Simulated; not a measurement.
# InP3: symmetry broken, then relaxed, part 2 of 3

The task, for InP3: break the symmetry and see whether a relaxation comes back and disturb the structure and relax it again.

DFT r2SCAN, scalar-relativistic, plane waves, PAW.

### 5 Relaxation of the disturbed structure

input.yaml reads:

```yaml
crystal:
  lattice:
    - [3.7414989631, 2.1601554335, 3.3692519481]
    - [-3.7414989631, 2.1601554335, 3.3692519481]
    - [0.0, -4.320310867, 3.3692519481]
  atoms:
    - { symbol: In, position: [0.2726898223, 0.276008158, 0.2672131774] }
    - { symbol: In, position: [0.7321858121, 0.7355041478, 0.7267091672] }
    - { symbol: P, position: [0.8007272005, 0.2504538362, 0.7952505556] }
    - { symbol: P, position: [0.8007272005, 0.8040455362, 0.2416588556] }
    - { symbol: P, position: [0.2471355005, 0.8040455362, 0.7952505556] }
    - { symbol: P, position: [0.2041484339, 0.7610584696, 0.198671789] }
    - { symbol: P, position: [0.7382375966, 0.1614175463, 0.2229824108] }
    - { symbol: P, position: [0.2041484339, 0.2074667696, 0.752263489] }
basis:
  ecutwfc: 500
kpoints:
  mp_grid: { grid: [6, 6, 6] }
hamiltonian:
  xc: r2scan
scf:
  occupations: { method: gaussian, width: 0.15 }
output:
  forces: true
  stress: true
  eigenvalues: true
relax:
  adjacent_minimum: "off"
  f_tol: 0.01
  max_steps: 80
  cell: { stress_tol: 0.1 }
```

On the command line:

```sh
$ dft run input.yaml --threads 2 --pin off --max-ram 5120MiB --backend cpu --events-out ev --progress --plain --runs-dir out
```

Log:

```text
Warning: RAYON_NUM_THREADS=2 ignored (pool sized by the plan → 2); use --threads N
[... 10 set-up lines as earlier in the session ...]
Crystal: 8 atoms, lattice volume = 163.386 Å³
Basis set: ecut = 500 eV, 4123 PW (Γ), exchange–correlation on 160×160×160 points (64 copies of the dense FFT grid, shifted against one another)
Bands: 36, of which v1, the nominal top of the filled ones, is band 28 counted from 1 (27 counted from 0)
Symmetry: 1 space group operations
Space group: P1 (ITA 1), of the structure as read, at distance tolerance 5.5e-5 Å
k-points: 112 of 216 (time reversal used)
[... 10 set-up lines as earlier in the session ...]
SCF iter   1: F=—  HF=-15779.103082 eV  |F-HF|=—  |Δ(HF+E_count)|=         —  Δρ=6.74e-3  dr2=5.01e-2  dr2_τ=6.12e-2  ethr=1.77e-3  ⟨swp⟩=9.4  Hψ=22761  notcnv=0
preconditioner: auto → Kerker (q_TF=auto, 2.282 Å⁻¹)  [metal: Δε(μ)=0.028 eV  Ē_g=12.332 eV  σ=0.150 eV  W_gap=0.10  n_scr=26 (ndim 8)  ℏωp=21.7 eV  f_vac=0.000  D(μ)=1.12/eV (n_scr^D=0)]
SCF iter   2: F=—  HF=-15779.176321 eV  |F-HF|=—  |Δ(HF+E_count)|=   7.32e-2  Δρ=3.67e-3  dr2=1.41e-2  dr2_τ=3.28e-4  ethr=8.95e-5  ⟨swp⟩=2.1  Hψ=8138  notcnv=0  defer=10
SCF iter   3: F=—  HF=-15779.177424 eV  |F-HF|=—  |Δ(HF+E_count)|=   1.10e-3  Δρ=8.28e-4  dr2=9.50e-4  dr2_τ=4.27e-5  ethr=2.52e-5  ⟨swp⟩=2.5  Hψ=6968  notcnv=0  defer=10
SCF iter   4: F=—  HF=-15779.177761 eV  |F-HF|=—  |Δ(HF+E_count)|=   3.37e-4  Δρ=1.69e-4  dr2=7.06e-5  dr2_τ=1.38e-6  ethr=1.70e-6  ⟨swp⟩=2.7  Hψ=7065  notcnv=0  defer=10
SCF iter   5: F=—  HF=-15779.177781 eV  |F-HF|=—  |Δ(HF+E_count)|=   1.92e-5  Δρ=4.01e-5  dr2=6.01e-6  dr2_τ=1.40e-7  ethr=1.26e-7  ⟨swp⟩=2.9  Hψ=7381  notcnv=0  defer=10
SCF iter   6: F=—  HF=-15779.177781 eV  |F-HF|=—  |Δ(HF+E_count)|=   1.77e-7  Δρ=1.35e-5  dr2=7.15e-7  dr2_τ=3.16e-8  ethr=1.07e-8  ⟨swp⟩=2.6  Hψ=6500  notcnv=0  defer=10
SCF iter   7: F=-15779.177781 eV  HF=-15779.177781 eV  |F-HF|=2.00e-8  |Δ(HF+E_count)|=   2.48e-8  Δρ=4.79e-6  dr2=9.05e-8  dr2_τ=2.19e-9  ethr=1.79e-10  ⟨swp⟩=13.4  Hψ=23783  notcnv=0
SCF 1 converged in 7 iterations: F = -15779.177781 eV  dr2 = 9.05e-8
relax step   1: F+E_penalty+E_count = -15779.17778079 eV  Δ(F+E_penalty+E_count) = +0.000e0 eV  max|allowed force component| = 2.982e0 eV/Å  Δτ_max = 0.0000 Å  P = +2.121 GPa  Ω = 163.386 Å³  (7 SCF iters, dr2 threshold 1.00e-7 eV, accepted)
Crystal: 8 atoms, lattice volume = 163.519 Å³
Basis set: ecut = 500 eV, 4099 PW (Γ), exchange–correlation on 160×160×160 points (64 copies of the dense FFT grid, shifted against one another)
Initial density: handed on by an earlier stage of this run
Initial wavefunctions: those handed on with the density
iter 1 solved again at ethr=2.30e-4 eV; its pass at ethr=3.10e-3 eV (dr2=1.29e-1 eV) is discarded
SCF iter   1: F=—  HF=-15779.657801 eV  |F-HF|=—  |Δ(HF+E_count)|=         —  Δρ=7.19e-3  dr2=1.12e-1  dr2_τ=9.82e-2  ethr=2.30e-4  ⟨swp⟩=1.9  Hψ=24014  notcnv=0
preconditioner: auto → Kerker (q_TF=auto, 2.282 Å⁻¹)  [metal: Δε(μ)=0.038 eV  Ē_g=12.249 eV  σ=0.150 eV  W_gap=0.14  n_scr=26 (ndim 8)  ℏωp=21.7 eV  f_vac=0.000  D(μ)=1.19/eV (n_scr^D=0)]
SCF iter   2: F=—  HF=-15779.726475 eV  |F-HF|=—  |Δ(HF+E_count)|=   6.87e-2  Δρ=4.23e-3  dr2=3.24e-2  dr2_τ=3.07e-4  ethr=2.00e-4  ⟨swp⟩=2.1  Hψ=6537  notcnv=0
SCF iter   3: F=—  HF=-15779.723030 eV  |F-HF|=—  |Δ(HF+E_count)|=   3.45e-3  Δρ=7.80e-4  dr2=1.28e-3  dr2_τ=1.15e-4  ethr=5.79e-5  ⟨swp⟩=2.0  Hψ=5658  notcnv=0
SCF iter   4: F=—  HF=-15779.723131 eV  |F-HF|=—  |Δ(HF+E_count)|=   1.01e-4  Δρ=2.73e-4  dr2=2.39e-4  dr2_τ=2.59e-6  ethr=2.29e-6  ⟨swp⟩=2.3  Hψ=6466  notcnv=0
SCF iter   5: F=—  HF=-15779.723182 eV  |F-HF|=—  |Δ(HF+E_count)|=   5.11e-5  Δρ=9.15e-5  dr2=2.32e-5  dr2_τ=4.36e-7  ethr=4.27e-7  ⟨swp⟩=2.2  Hψ=6882  notcnv=0
SCF iter   6: F=—  HF=-15779.723187 eV  |F-HF|=—  |Δ(HF+E_count)|=   5.42e-6  Δρ=2.54e-5  dr2=1.85e-6  dr2_τ=1.02e-7  ethr=4.13e-8  ⟨swp⟩=2.4  Hψ=6667  notcnv=0
SCF iter   7: F=-15779.723188 eV  HF=-15779.723188 eV  |F-HF|=3.19e-8  |Δ(HF+E_count)|=   2.61e-7  Δρ=8.07e-6  dr2=2.20e-7  dr2_τ=1.46e-8  ethr=1.43e-9  ⟨swp⟩=10.0  Hψ=21300  notcnv=0
SCF 2 converged in 7 iterations: F = -15779.723188 eV  dr2 = 2.20e-7
relax step   2: F+E_penalty+E_count = -15779.72318755 eV  Δ(F+E_penalty+E_count) = -5.454e-1 eV  max|allowed force component| = 8.829e-1 eV/Å  Δτ_max = 0.1946 Å  P = +0.064 GPa  Ω = 163.519 Å³  energy of the carried Pulay correction = -1.454e-5 eV  (7 SCF iters, dr2 threshold 8.00e-7 eV, accepted)
Crystal: 8 atoms, lattice volume = 163.474 Å³
Basis set: ecut = 500 eV, 4125 PW (Γ), exchange–correlation on 160×160×160 points (64 copies of the dense FFT grid, shifted against one another)
iter 1 solved again at ethr=4.02e-5 eV; its pass at ethr=3.10e-3 eV (dr2=2.25e-2 eV) is discarded
SCF iter   1: F=—  HF=-15779.730522 eV  |F-HF|=—  |Δ(HF+E_count)|=         —  Δρ=3.83e-3  dr2=2.22e-2  dr2_τ=5.48e-2  ethr=4.02e-5  ⟨swp⟩=2.0  Hψ=23722  notcnv=0
preconditioner: auto → Kerker (q_TF=auto, 2.282 Å⁻¹)  [metal: Δε(μ)=0.032 eV  Ē_g=12.254 eV  σ=0.150 eV  W_gap=0.12  n_scr=26 (ndim 8)  ℏωp=21.7 eV  f_vac=0.000  D(μ)=1.32/eV (n_scr^D=6)]
SCF iter   2: F=—  HF=-15779.783172 eV  |F-HF|=—  |Δ(HF+E_count)|=   5.27e-2  Δρ=2.10e-3  dr2=5.40e-3  dr2_τ=1.44e-4  ethr=3.96e-5  ⟨swp⟩=2.1  Hψ=7381  notcnv=0
SCF iter   3: F=—  HF=-15779.783727 eV  |F-HF|=—  |Δ(HF+E_count)|=   5.55e-4  Δρ=6.47e-4  dr2=5.14e-4  dr2_τ=4.71e-5  ethr=9.65e-6  ⟨swp⟩=2.0  Hψ=5270  notcnv=0
SCF iter   4: F=—  HF=-15779.783909 eV  |F-HF|=—  |Δ(HF+E_count)|=   1.82e-4  Δρ=1.36e-4  dr2=3.73e-5  dr2_τ=6.23e-7  ethr=9.18e-7  ⟨swp⟩=2.9  Hψ=7662  notcnv=0
SCF iter   5: F=—  HF=-15779.783928 eV  |F-HF|=—  |Δ(HF+E_count)|=   1.90e-5  Δρ=4.32e-5  dr2=4.45e-6  dr2_τ=1.46e-7  ethr=6.66e-8  ⟨swp⟩=2.3  Hψ=5989  notcnv=0
SCF iter   6: F=-15779.783930 eV  HF=-15779.783930 eV  |F-HF|=2.01e-8  |Δ(HF+E_count)|=   1.68e-6  Δρ=9.86e-6  dr2=2.90e-7  dr2_τ=7.70e-9  ethr=1.43e-9  ⟨swp⟩=10.5  Hψ=23083  notcnv=0
SCF 3 converged in 6 iterations: F = -15779.783930 eV  dr2 = 2.90e-7
relax step   3: F+E_penalty+E_count = -15779.78392996 eV  Δ(F+E_penalty+E_count) = -6.074e-2 eV  max|allowed force component| = 3.079e-2 eV/Å  Δτ_max = 0.0919 Å  P = -0.030 GPa  Ω = 163.474 Å³  energy of the carried Pulay correction = -9.554e-6 eV  (6 SCF iters, dr2 threshold 8.00e-7 eV, accepted)
Crystal: 8 atoms, lattice volume = 163.184 Å³
Basis set: ecut = 500 eV, 4103 PW (Γ), exchange–correlation on 160×160×160 points (64 copies of the dense FFT grid, shifted against one another)
iter 1 solved again at ethr=7.08e-6 eV; its pass at ethr=3.10e-3 eV (dr2=3.96e-3 eV) is discarded
SCF iter   1: F=—  HF=-15779.770390 eV  |F-HF|=—  |Δ(HF+E_count)|=         —  Δρ=1.51e-3  dr2=3.92e-3  dr2_τ=1.64e-2  ethr=7.08e-6  ⟨swp⟩=2.1  Hψ=22824  notcnv=0
preconditioner: auto → Kerker (q_TF=auto, 2.283 Å⁻¹)  [metal: Δε(μ)=0.044 eV  Ē_g=12.262 eV  σ=0.150 eV  W_gap=0.16  n_scr=26 (ndim 8)  ℏωp=21.8 eV  f_vac=0.000  D(μ)=1.32/eV (n_scr^D=6)]
SCF iter   2: F=—  HF=-15779.787138 eV  |F-HF|=—  |Δ(HF+E_count)|=   1.67e-2  Δρ=7.12e-4  dr2=5.30e-4  dr2_τ=3.27e-5  ethr=7.00e-6  ⟨swp⟩=2.2  Hψ=7211  notcnv=0
SCF iter   3: F=—  HF=-15779.787300 eV  |F-HF|=—  |Δ(HF+E_count)|=   1.63e-4  Δρ=3.45e-4  dr2=1.40e-4  dr2_τ=3.53e-6  ethr=9.47e-7  ⟨swp⟩=2.3  Hψ=5382  notcnv=0
SCF iter   4: F=—  HF=-15779.787374 eV  |F-HF|=—  |Δ(HF+E_count)|=   7.32e-5  Δρ=5.56e-5  dr2=7.00e-6  dr2_τ=1.05e-7  ethr=2.50e-7  ⟨swp⟩=2.6  Hψ=7209  notcnv=0
SCF iter   5: F=—  HF=-15779.787376 eV  |F-HF|=—  |Δ(HF+E_count)|=   2.40e-6  Δρ=1.34e-5  dr2=5.49e-7  dr2_τ=1.74e-8  ethr=1.25e-8  ⟨swp⟩=2.0  Hψ=7153  notcnv=0
SCF iter   6: F=-15779.787376 eV  HF=-15779.787376 eV  |F-HF|=4.82e-8  |Δ(HF+E_count)|=   1.12e-7  Δρ=4.57e-6  dr2=1.10e-7  dr2_τ=3.12e-9  ethr=5.36e-10  ⟨swp⟩=9.0  Hψ=19992  notcnv=0
SCF 4 converged in 6 iterations: F = -15779.787376 eV  dr2 = 1.10e-7
relax step   4: F+E_penalty+E_count = -15779.78737611 eV  Δ(F+E_penalty+E_count) = -3.446e-3 eV  max|allowed force component| = 1.117e-2 eV/Å  Δτ_max = 0.0175 Å  P = +0.109 GPa  Ω = 163.184 Å³  energy of the carried Pulay correction = +2.208e-5 eV  (6 SCF iters, dr2 threshold 3.00e-7 eV, accepted)
Crystal: 8 atoms, lattice volume = 163.387 Å³
iter 1 solved again at ethr=3.26e-7 eV; its pass at ethr=3.10e-3 eV (dr2=1.83e-4 eV) is discarded
SCF iter   1: F=—  HF=-15779.786860 eV  |F-HF|=—  |Δ(HF+E_count)|=         —  Δρ=3.40e-4  dr2=1.83e-4  dr2_τ=6.73e-4  ethr=3.26e-7  ⟨swp⟩=3.1  Hψ=21680  notcnv=0
preconditioner: auto → Kerker (q_TF=auto, 2.282 Å⁻¹)  [metal: Δε(μ)=0.054 eV  Ē_g=12.257 eV  σ=0.150 eV  W_gap=0.20  n_scr=26 (ndim 8)  ℏωp=21.7 eV  f_vac=0.000  D(μ)=1.32/eV (n_scr^D=6)]
SCF iter   2: F=—  HF=-15779.787604 eV  |F-HF|=—  |Δ(HF+E_count)|=   7.45e-4  Δρ=1.78e-4  dr2=3.65e-5  dr2_τ=1.51e-6  ethr=3.26e-7  ⟨swp⟩=2.1  Hψ=7191  notcnv=0
SCF iter   3: F=—  HF=-15779.787611 eV  |F-HF|=—  |Δ(HF+E_count)|=   6.63e-6  Δρ=7.62e-5  dr2=7.61e-6  dr2_τ=2.15e-7  ethr=6.52e-8  ⟨swp⟩=2.4  Hψ=5493  notcnv=0
SCF iter   4: F=—  HF=-15779.787614 eV  |F-HF|=—  |Δ(HF+E_count)|=   2.58e-6  Δρ=1.28e-5  dr2=4.13e-7  dr2_τ=5.34e-9  ethr=1.36e-8  ⟨swp⟩=2.7  Hψ=7159  notcnv=0
SCF iter   5: F=-15779.787614 eV  HF=-15779.787614 eV  |F-HF|=6.60e-9  |Δ(HF+E_count)|=   1.34e-7  Δρ=3.51e-6  dr2=3.59e-8  dr2_τ=1.65e-9  ethr=1.49e-10  ⟨swp⟩=9.5  Hψ=21917  notcnv=0
SCF 5 converged in 5 iterations: F = -15779.787614 eV  dr2 = 3.59e-8
relax step   5: F+E_penalty+E_count = -15779.78761371 eV  Δ(F+E_penalty+E_count) = -2.376e-4 eV  max|allowed force component| = 2.125e-3 eV/Å  Δτ_max = 0.0046 Å  P = -0.001 GPa  Ω = 163.387 Å³  energy of the carried Pulay correction = -5.909e-8 eV  (5 SCF iters, dr2 threshold 8.37e-8 eV, accepted)
Initial wavefunctions: pseudopotential atomic-orbital guess (no wavefunctions were taken with the density)
iter 1 solved again at ethr=5.17e-7 eV; its pass at ethr=3.10e-3 eV (dr2=2.89e-4 eV) is discarded
SCF iter   1: F=—  HF=-15779.787614 eV  |F-HF|=—  |Δ(HF+E_count)|=         —  Δρ=3.61e-6  dr2=3.70e-8  dr2_τ=1.72e-9  ethr=5.17e-7  ⟨swp⟩=4.0  Hψ=33995  notcnv=0
eigensolver tolerance schedule: the retry pair's looser diagonalisation over-reported the residual by 7828.66 of it (diagonalisation noise at an unbounded share of the residual, at the tolerance the schedule requests for it); recorded, not acted on — ethr = c·dr2/N_el stays at c = 1.0e-1
SCF iter   2: F=—  HF=-15779.787614 eV  |F-HF|=—  |Δ(HF+E_count)|=   2.74e-7  Δρ=2.34e-6  dr2=1.91e-8  dr2_τ=1.83e-10  ethr=6.60e-11  ⟨swp⟩=4.0  Hψ=10228  notcnv=0
SCF iter   3: F=—  HF=-15779.787614 eV  |F-HF|=—  |Δ(HF+E_count)|=   1.92e-9  Δρ=8.58e-7  dr2=2.59e-9  dr2_τ=1.45e-10  ethr=3.42e-11  ⟨swp⟩=2.3  Hψ=5621  notcnv=0
SCF iter   4: F=-15779.787614 eV  HF=-15779.787614 eV  |F-HF|=1.82e-11  |Δ(HF+E_count)|=  1.46e-10  Δρ=3.77e-7  dr2=2.45e-10  dr2_τ=1.68e-11  ethr=1.00e-12  ⟨swp⟩=7.7  Hψ=22180  notcnv=0
SCF 6 converged in 4 iterations: F = -15779.787614 eV  dr2 = 2.45e-10
relax step   6: F+E_penalty+E_count = -15779.78761441 eV  Δ(F+E_penalty+E_count) = -7.038e-7 eV  max|allowed force component| = 2.108e-3 eV/Å  Δτ_max = 0.0000 Å  P = -0.001 GPa  Ω = 163.387 Å³  stress off target by 1.20e-2 GPa  SCF on the basis re-selected at this cell (its energy is not comparable with the rows above)  (4 SCF iters)
basis re-selected at this cell: Δ(F+E_penalty+E_count) = -7.038e-7 eV, ΔP = -0.000 GPa vs the last step (what re-selecting the basis moved, of the pressure what is left beyond the Pulay correction that the steps carried, after the strain that the cell walked since its last selection, with what the two solves' SCF thresholds leave and, on support functions, any second-order correction that the steps lacked; it is no measure of the basis error at this ecutwfc). This SCF's stress stands 1.20e-2 GPa from its target on what of the cell is left free (relax.cell.stress_tol is 1.00e-1 GPa) and its largest allowed force component is 2.11e-3 eV/Å (relax.f_tol is 1.00e-2 eV/Å): within both
SCF converged after 4 iterations
Free energy (F): -15779.787614 eV
Harris-Foulkes:  -15779.787614 eV  (|F-HF|=1.82e-11)
Internal energy: -15779.772708 eV  (E = F + TS)
E sigma→0 (E₀):  -15779.780161 eV
Entropy (-TS):   -0.014906 eV (-1.863 meV/atom)
Fermi energy:    7.919687 eV
--- Per-component energies (eV) ---
  E_band       = -59.806212
  E_kinetic    = 905.701056
  E_local      = -2915.368640  (includes V_loc(G=0)·N_el)
  E_nonlocal   = 936.410889
  E_hartree    = 1129.312798
  E_xc         = -751.162092
  E_vxc        = -602.227945  (∫ρ·V_xc dr)
  E_paw        = -11825.184468  (= ΣΔE_a)
  E_vpaw       = -675.064490  (= ΣTr[D̂ρ^β])
  E_aug_tail   = 0.000019  (compensation charges beyond the density's cutoff)
  E_vtau       = 32.117267  (kinetic-family band-sum trace: ∫τ·v_τ [+ j·A + Jᵃ·Aᵃ] dr)
  E_ewald      = -3260.868310
  E_core_change = 1.386039  (= ΣΔE_core)
  E_smearing   = -0.014906  (= −TS)
  E_closure    = 0.000000  (closes the sum)
  Σ components = -15779.787614   (vs F -15779.787614, Δ=0.00e0)
--- Forces (eV/Å), atoms counted from 1 ---
  atom   1  In    -0.00018084     0.00037063     0.00000773
  atom   2  In     0.00012765    -0.00046320    -0.00009423
  atom   3  P      0.00045757    -0.00026013     0.00166195
  atom   4  P      0.00020744     0.00130339     0.00191811
  atom   5  P     -0.00043750    -0.00026779     0.00194825
  atom   6  P     -0.00045065     0.00035753    -0.00177610
  atom   7  P      0.00022572     0.00038909    -0.00155753
  atom   8  P      0.00005075    -0.00142973    -0.00210821
  max |Σ_I F_I| component: 2.03e-7 eV/Å
--- Stress (GPa, compression-positive) ---
        0.005909      -0.003228      -0.001901
       -0.003228      -0.002140       0.006423
       -0.001901       0.006423      -0.007822
  P = ⅓ Tr σ = -0.0014 GPa (-0.014 kbar)
--- Band table (eV; the first three rows and the last of 112) ---
  k-point 0: bands = ["-7.1376", "-7.1375", "-7.0081", "-7.0080", "-6.9246", "-6.9125", "-6.8941", "-6.8940", "-6.8730", "-6.8729", "-6.8364", "-4.0784", "-4.0767", "-0.7482", "-0.7479", "-0.0493", "1.2125", "2.8848", "2.8870", "3.3695", "4.5408", "4.5440", "4.6124", "5.6912", "5.6934", "6.0061", "7.1643", "7.1649", "7.7947", "7.8083", "10.4517", "10.5470", "10.5512", "11.8036", "12.7920", "12.7929"]
  k-point 1: bands = ["-7.1512", "-7.1289", "-7.0132", "-7.0038", "-6.9301", "-6.9237", "-6.8936", "-6.8930", "-6.8786", "-6.8753", "-6.7011", "-4.2752", "-4.0495", "-0.9713", "-0.8345", "0.1361", "1.5113", "2.6698", "2.9653", "3.4595", "4.3109", "4.5468", "4.9742", "5.1863", "5.6033", "6.1836", "6.8043", "6.9950", "7.7890", "9.0210", "10.6071", "10.9171", "10.9943", "12.0502", "12.2579", "13.0304"]
  k-point 2: bands = ["-7.1623", "-7.1085", "-7.0265", "-6.9993", "-6.9339", "-6.9256", "-6.8917", "-6.8903", "-6.8814", "-6.8811", "-6.4266", "-4.7148", "-3.9910", "-1.1534", "-1.0163", "0.2171", "2.1136", "2.6246", "3.2443", "3.2859", "3.8322", "4.3276", "5.1919", "5.2902", "5.3579", "6.1812", "6.6371", "6.7373", "8.8060", "9.9955", "10.8383", "11.5128", "11.6219", "11.6328", "12.6374", "12.8462"]
  k-point 111: bands = ["-7.0735", "-6.9996", "-6.9995", "-6.9803", "-6.9802", "-6.9163", "-6.9122", "-6.9120", "-6.8872", "-6.8871", "-5.8098", "-4.4806", "-4.4799", "-1.9149", "-1.9144", "-0.5382", "0.6301", "0.8255", "4.2139", "4.8601", "4.8637", "6.0420", "6.0440", "6.8320", "7.8906", "7.8944", "8.1253", "8.1259", "9.8800", "9.9535", "9.9571", "10.2595", "10.2616", "10.3283", "10.6886", "11.2186"]
--- Relaxed structure (5 steps of the walk, 5 accepted, 1 SCFs on fresh bases) ---
  F+E_penalty+E_count = -15779.78761441 eV   max|allowed force component| = 2.108e-3 eV/Å   (the final SCF, on the basis selected at the relaxed cell)
  cell:  # Å, volume = 163.3867 Å³
    - [3.741865999295401, 2.1595777724781375, 3.368504359037448]
    - [-3.7413090813176817, 2.1592822062113304, 3.368075409531377]
    - [2.2491093305492698e-5, -4.3216206043249255, 3.3700598262650514]
  atoms:
    - { symbol: In, position: [0.2704132048267535, 0.27034469431289265, 0.2705080270759914] }
    - { symbol: In, position: [0.7295900297779216, 0.7296584035804312, 0.7294916740862538] }
    - { symbol: P, position: [0.7983827215445667, 0.24471105215007366, 0.7983860154658754] }
    - { symbol: P, position: [0.7982371129913692, 0.7982194822344769, 0.24474396948786664] }
    - { symbol: P, position: [0.24469923366095753, 0.7983482185811752, 0.798371851633338] }
    - { symbol: P, position: [0.20161699760443344, 0.7552900792698354, 0.20161514331821745] }
    - { symbol: P, position: [0.7552987656074999, 0.20164616662198254, 0.20162702856096068] }
    - { symbol: P, position: [0.20176193428649852, 0.2017819031491326, 0.755256290571497] }
```

Wall time 8.7 min (2 threads of Arm Neoverse V1, shared host); peak memory 1.1 GiB.

Relaxation path:

| step | E - E(step 1) (eV/cell) | largest force component (eV/Å) | pressure (GPa) | volume (Å³) |
| --- | --- | --- | --- | --- |
| 1 | 0.0000 | 2.9824 | 2.12 | 163.39 |
| 2 | -0.5454 | 0.8829 | 0.06 | 163.52 |
| 3 | -0.6061 | 0.0308 | -0.03 | 163.47 |
| 4 | -0.6096 | 0.0112 | 0.11 | 163.18 |
| 5 | -0.6098 | 0.0021 | 0.00 | 163.39 |
| 6 | -0.6098 | 0.0021 | 0.00 | 163.39 |

Step 1 is the start. Step 6 repeats the geometry before it on a plane-wave basis chosen anew for that cell, so its energy need not be comparable with the rows above.

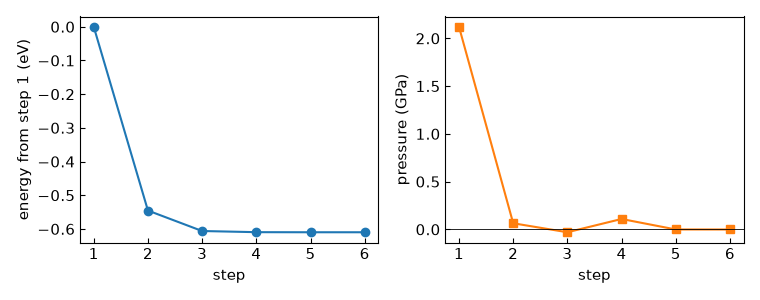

Energy and pressure along the relaxation.

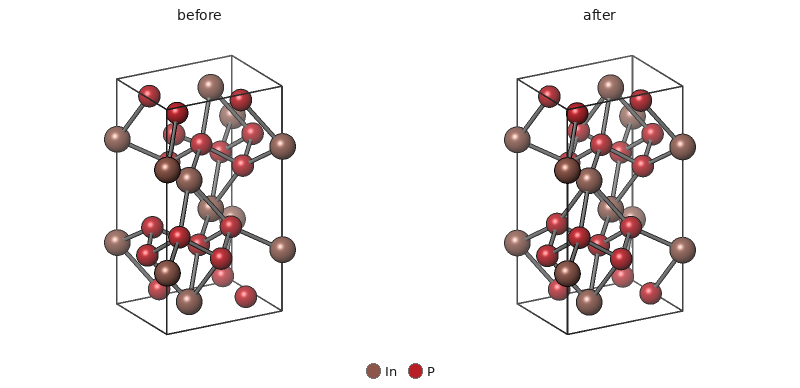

Before and after, at one scale.

|  | before | after | change |
| --- | --- | --- | --- |
| a (Å) | 5.479 | 5.478 | 0.0 % |
| b (Å) | 5.479 | 5.478 | 0.0 % |
| c (Å) | 5.479 | 5.480 | 0.0 % |
| γ (°) | 86.14 | 86.16 | 0.0 % |
| volume (Å³/atom) | 20.42 | 20.42 | 0.0 % |
| shortest distance (Å) | 1.962 | 2.205 | +12.4 % |
| space group (0.01 Å) | P1 | R-3m | changed |

### 6 The disturbance

All atoms moved at random, sigma 0.15 Å a component, cell strained at random, sigma 0.03. Displacements in the unstrained cell, with the mean shift removed:

| atom | ux (Å) | uy (Å) | uz (Å) |
| --- | --- | --- | --- |
| In1 | 0.123 | 0.067 | -0.143 |
| In2 | 0.030 | -0.007 | -0.066 |
| P3 | -0.035 | -0.071 | -0.103 |
| P4 | -0.025 | 0.023 | 0.290 |
| P5 | 0.009 | 0.066 | -0.120 |
| P6 | 0.039 | 0.032 | 0.111 |
| P7 | -0.001 | 0.106 | 0.125 |
| P8 | -0.140 | -0.217 | -0.094 |

Strain (xx, yy, zz, yz, xz, xy; engineering shear): (-0.0366, -0.0174, 0.0560, -0.0906, -0.0208, 0.0259).

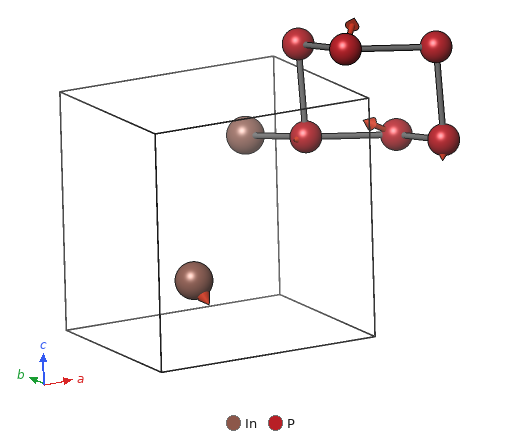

The displacements as arrows, enlarged. Each atom of the cell is drawn once.

[end of part 2 of 3]
